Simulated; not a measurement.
## Electronic structure of YbS in real space

Input

```
crystal:
  lattice:
    - [0.0, 2.83850002, 2.83850002]
    - [2.83850002, 0.0, 2.83850002]
    - [2.83850002, 2.83850002, 0.0]
  atoms:
    - { symbol: Yb, position: [0.5, 0.5, 0.5] }
    - { symbol: S, position: [0.0, 0.0, 0.0] }
basis:
  ecutwfc: 420
kpoints:
  mp_grid: { grid: [14, 14, 14] }
hamiltonian:
  xc: pbe
scf:
  occupations: { method: gaussian, width: 0.1 }
output:
  forces: true
  stress: true
  eigenvalues: true
  write_density: true
  write_potential: true
  elf: true
  volumetric_format: npy
relax:
  adjacent_minimum: "off"
  f_tol: 0.01
  max_steps: 80
  cell: { stress_tol: 0.05 }
```

Run with:

```sh
dft run input.yaml --threads 1 --pin off --max-ram 2560MiB --backend cpu --events-out ev --progress --plain --runs-dir out
```

Below, planes, directions and counts refer to the conventional cell (a = 5.58 Å, b = 5.58 Å, c = 5.58 Å, α = 90.00°, β = 90.00°, γ = 90.00°).

The fields are those of the relaxed geometry.

Space group Fm-3m; computed without spin polarisation; no Hubbard U on the f states and no spin–orbit coupling.

All numbers below come from an electronic-structure code, DFT PBE, scalar-relativistic, plane waves, PAW.

In a PAW calculation such maps are meaningful between the atoms, not at the nuclei.

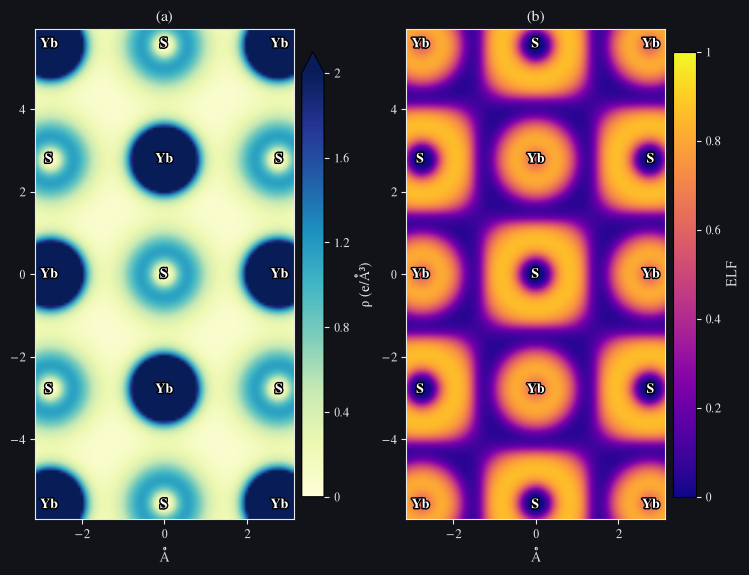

Figure 1. (a) valence pseudo-density; (b) electron localisation function on the (001) plane of the conventional cell.

### What does the map show?

The plane passes through Yb and S nuclei.
Yb–S (2.79 Å): ρ at the midpoint is about 0.25 e/Å³; the ELF peaks at about 0.85 in the valence shell of S, 0.8 Å from its nucleus, and is about 0.20 at the midpoint (no localised pair shows between them).
Between the atoms the lowest density in this plane is 0.07 e/Å³.
The features right at Yb lie inside the PAW spheres, where the map follows smoothed inner orbitals and isn't to be read closely.

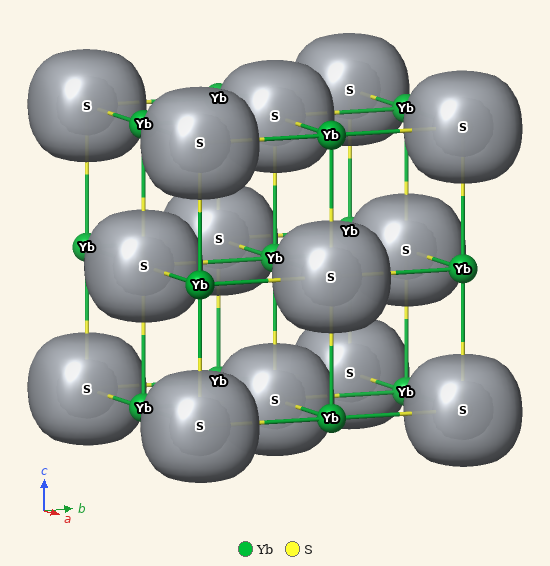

Figure 2. Isosurface of the electron localisation function at 0.75 (grey), seen slightly off an axis. Core shells and regions of very low density are left out. Sticks mark near contacts.

### What do the ELF domains correspond to?

At this value the surface marks out four regions wrapped around S (the valence shell of each), counted in one cell of 8 atoms. Any copies at cell faces, edges or corners count once.

### Metal or insulator at this level of theory?

It is metallic or semimetallic at this level of theory: no gap opens; semilocal functionals without U, or without the true magnetic order, often close the gap of such compounds.

The PBE cell relaxation behind this (2 atoms in its input) took 37 s on one thread of Arm Neoverse V1, with a peak memory of 0.4 GiB. The host was shared, so the time is rough. The program was a development build.
